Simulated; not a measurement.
# GeNH5 (singlet): trial inputs and their diagnosis

2 inputs are run for GeNH5 (singlet) as typed; the log has to tell whether the result can be used and what must change.

Method: the settings change from run to run; program: unnamed code, Gaussian basis.

## (1) The system

The geometry is a PBE0/def2-TZVP stationary point (not a proven minimum). No spin-orbit coupling is included. The filled d shell of Ge counts as core when cores are frozen.

7 atoms, charge 0, spin multiplicity 1.

Atoms are counted from 1 here; the program's logs count them from 0.

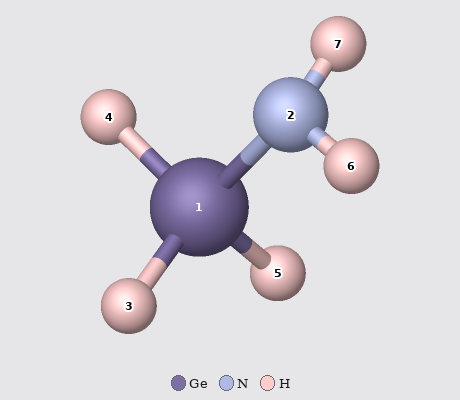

The geometry (germanium purple, nitrogen light blue, hydrogen pink); atoms are numbered from 1 in the order of the file.

## (2) Attempt 1

Contents of in.yaml:

```yaml
crystal:
  periodic: [false, false, false]
  atoms:
    - {symbol: Ge, position_ang: [-0.008963, 0.000000, 0.314184]}
    - {symbol: N, position_ang: [0.094298, 0.000000, -1.526389]}
    - {symbol: H, position_ang: [0.711090, -1.266227, 0.801499]}
    - {symbol: H, position_ang: [0.711092, 1.266226, 0.801499]}
    - {symbol: H, position_ang: [-1.451373, 0.000001, 0.875284]}
    - {symbol: H, position_ang: [-0.317629, -0.818085, -1.954801]}
    - {symbol: H, position_ang: [-0.317628, 0.818086, -1.954801]}
basis:
  gaussian: {orbitals: STO-3G}
correlation: {active_space: {ras: {orbitals: [7, 0, 6], electrons: 15, max_holes: 2, max_particles: 2}, fixed_orbitals: true}}
scf: {lower_state_search: light}
output: {forces: true}
```

Command:

```sh
$ dft run in.yaml --threads 1 --pin off --events-out ev --progress --plain --max-ram 2393MiB
```

Log:

```text
Functional definition: HF
  name "HF"
  cite "Fock, Z. Phys. 61, 126 (1930) doi:10.1007/BF01340294"
  parent pbe
  exchange = exact_x
  correlation = 0
316 factors; integrals over basis functions are off by at most 2.6e-5 eV
mean field evaluation 1: about -57371.9060 eV, gradient 1.4e1 eV
mean field evaluation 2: about -57371.9349 eV, gradient 1.4e1 eV
mean field evaluation 4: about -57372.6137 eV, gradient 9.8e-1 eV
mean field evaluation 8: about -57372.6195 eV, gradient 1.4e-6 eV
mean field -57372.61949376 eV, -2108.4048778374 hartree, gradient 1.5e-6 eV, S^2 0.000000; 0 other end points of the search recorded, 0 dependent functions left out
reference -57372.61949376 eV, -2108.4048778374 hartree; 22, 22 occupied and 6, 6 virtual orbitals, 316 factors
Error: 15 electrons in 13 orbitals form no window around the highest filled level of the reference
```

Run time: 0.15 s. Hardware: 1 thread of Arm Neoverse V1, shared host.

What is wrong: The run stopped with an error. The electron count of the restricted space is wrong. Cure: count the correlated electrons again.

## (3) Attempt 2

Contents of in.yaml:

```yaml
crystal:
  periodic: [false, false, false]
  atoms:
    - {symbol: Ge, position_ang: [-0.008963, 0.000000, 0.314184]}
    - {symbol: N, position_ang: [0.094298, 0.000000, -1.526389]}
    - {symbol: H, position_ang: [0.711090, -1.266227, 0.801499]}
    - {symbol: H, position_ang: [0.711092, 1.266226, 0.801499]}
    - {symbol: H, position_ang: [-1.451373, 0.000001, 0.875284]}
    - {symbol: H, position_ang: [-0.317629, -0.818085, -1.954801]}
    - {symbol: H, position_ang: [-0.317628, 0.818086, -1.954801]}
basis:
  gaussian: {orbitals: "6-31G*"}
magnetization: {spin_polarized: false}
hamiltonian: {xc: {name: B3LYP}}
correlation: {method: mrci, electrons: outside_noble_gas}
accuracy: high
scf: {lower_state_search: off}
```

Launched as before.

Log:

```text
Error: YAML parse error: error: line 15 column 23: unknown variant `mrci`, expected one of mp2, rpa, ccsd, ccsd_t, bccd, bccd_t, ccsdt, ccsdt_q, ccsdt_q_b, ccsdtq, fci, sc_nevpt2, fic_nevpt4_sd, fic_mrcisd_q, fic_mrcisd_q_relaxed
  --> <input>:15:23
   |
13 | magnetization: {spin_polarized: false}
14 | hamiltonian: {xc: {name: B3LYP}}
15 | correlation: {method: mrci, electrons: outside_noble_gas}
   |                       ^ unknown variant `mrci`, expected one of mp2, rpa, ccsd, ccsd_t, bccd, bccd_t, ccsdt, ccsdt_q, ccsdt_q_b, ccsdtq, fci, sc_nevpt2, fic_nevpt4_sd, fic_mrcisd_q, fic_mrcisd_q_relaxed
16 | accuracy: high
17 | scf: {lower_state_search: off}
   |
```

Run time: 0.03 s. Hardware: 1 thread of Arm Neoverse V1, shared host.

**Diagnosis.** The run was refused. The method's name isn't one that the program knows. Fix: name one from the list in the message.

## (4) Summary

| attempt | level | ended | cause | time |
| --- | --- | --- | --- | --- |
| 1 | CISD/STO-3G | stopped by an error | the electron count of the restricted space is wrong | 0.15 s |
| 2 | 'mrci'/6-31G* | refused | the method's name isn't one that the program knows | 0.03 s |

1 stopped by an error, 1 refused.
